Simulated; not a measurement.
# Structure of BaHfS₃

BaHfS₃ in the orthorhombic space group Pnma; a = 6.954 Å, b = 9.777 Å and c = 6.838 Å. Cell and atoms were relaxed with LDA.

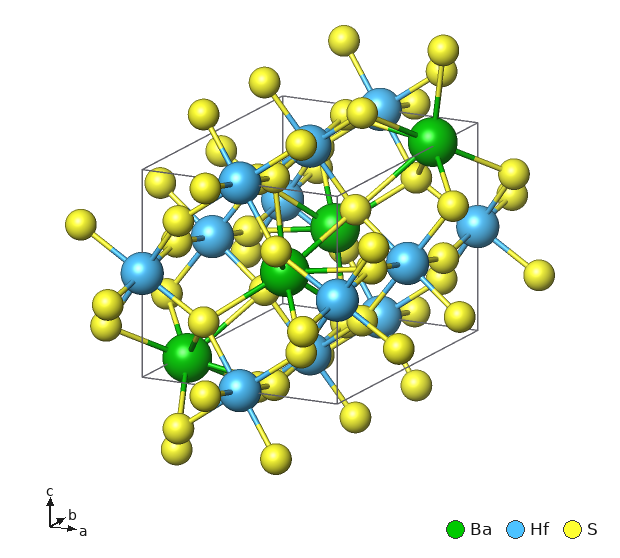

Thin lines mark the conventional cell. Atoms beyond the cell are drawn where they complete the neighbours of those inside.

Each Ba has eight S neighbours, four at 3.09–3.14 Å and four at 3.31–3.33 Å. Each Hf has six S neighbours, 2.48–2.50 Å away, at the corners of an octahedron. The HfS₆ octahedra share corners with one another. Taken together, the bonds run through the whole crystal in three dimensions.

With 4 formula units in a cell of 464.9 Å³ the density is 5.89 g/cm³. The run says nothing on whether this crystal structure is the stable one.

The run (cell relaxation, LDA, BaHfS3, 20 atoms, k-mesh 4×3×4, cutoff 420 eV) took 1.9 min on 4 threads of Intel Xeon Platinum 8175M at 2.50GHz (Skylake/Cascade Lake), shared host.
